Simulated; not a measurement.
# Phonons of Sc₃InN under compression and expansion

Sc₃InN, cubic, space group Pm3̄m (No. 221); a = 4.416 Å. Phonons computed with PBEsol in the unnamed code at this volume V and at 0.97 and 1.03 V.

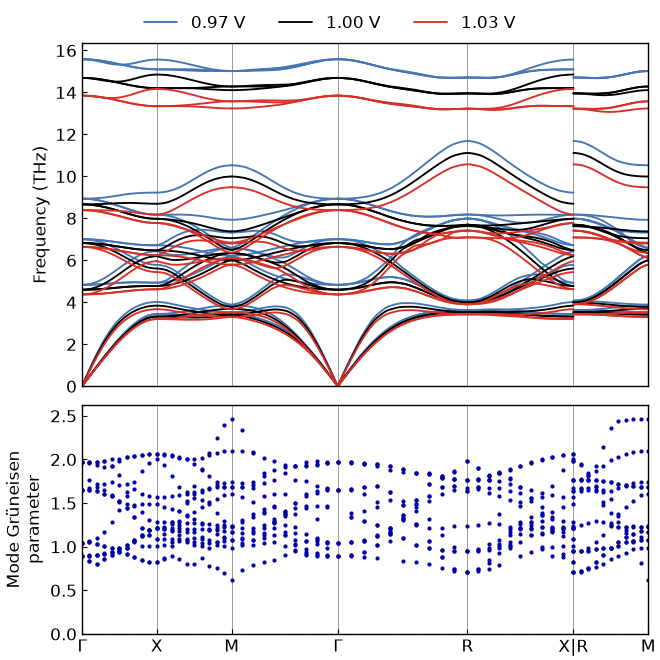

From 97 to 103 % of the volume the highest frequency goes from 15.58 THz to 14.17 THz. Every branch softens as the crystal expands. The lower panel gives the mode Grüneisen parameters, −d ln ω / d ln V, one dot for each branch and wavevector. Their median on this path is 1.28.

Wall times in the study that this comes from, which may hold more runs than are used here (unnamed code, PBEsol, Sc3InN, 5 atoms, cutoff 420 eV), all on 4 threads of Arm Neoverse V2, shared host:

| run | k-mesh | q-mesh | runs | wall time |
| --- | --- | --- | --- | --- |
| SCF | 4×4×4 | – | 1 | 0.54 s |
| cell relaxation | 8×8×8 | – | 2 | 4.2 to 7.3 s each |
| DFPT phonons | 8×8×8 | – | 1 | 39 s |
| DFPT phonons | 8×8×8 | 4×4×4 | 3 | 16 to 17 min each |
| SCF | 8×8×8 | – | 2 | 1.2 to 1.5 s each |
